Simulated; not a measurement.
# Infrared spectrum of HgS from first principles

HgS in the trigonal space group P3₂21; a = 4.140 Å and c = 9.409 Å. The modes were computed with PBEsol by linear response (a plane-wave cutoff of 420 eV and 9 × 9 × 4 k-points), at the computed lattice constants. Each line is drawn with a width of 10 cm⁻¹, chosen for the plot; the lines are those of transverse modes, and the longitudinal ones of polar modes lie higher.

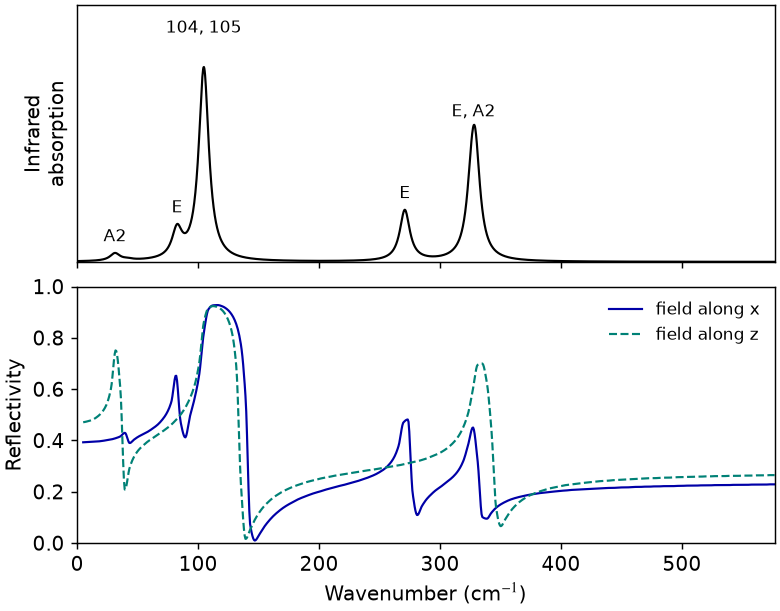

**At which wavenumber is the strongest infrared line?** 105.0 cm⁻¹.

**How many lines does the infrared spectrum show, counting those above 3 % of the strongest?** Seven, although there are 15 optical modes at the zone centre.

With the field along x more than 80 % of the light is reflected from about 105 to 135 cm⁻¹: the reststrahlen band. The reflectivity treats each mode as an oscillator whose damping is assumed to be 2 % of its frequency.

Its chains are held together partly by dispersion forces, which PBEsol leaves out, so the cell and its soft modes are uncertain.

Run time: 11 min on 4 threads of Intel Xeon at 2.50GHz (Skylake/Cascade Lake), shared host (DFPT phonons, PBEsol, HgS, 6 atoms, k-mesh 9×9×4, cutoff 420 eV).
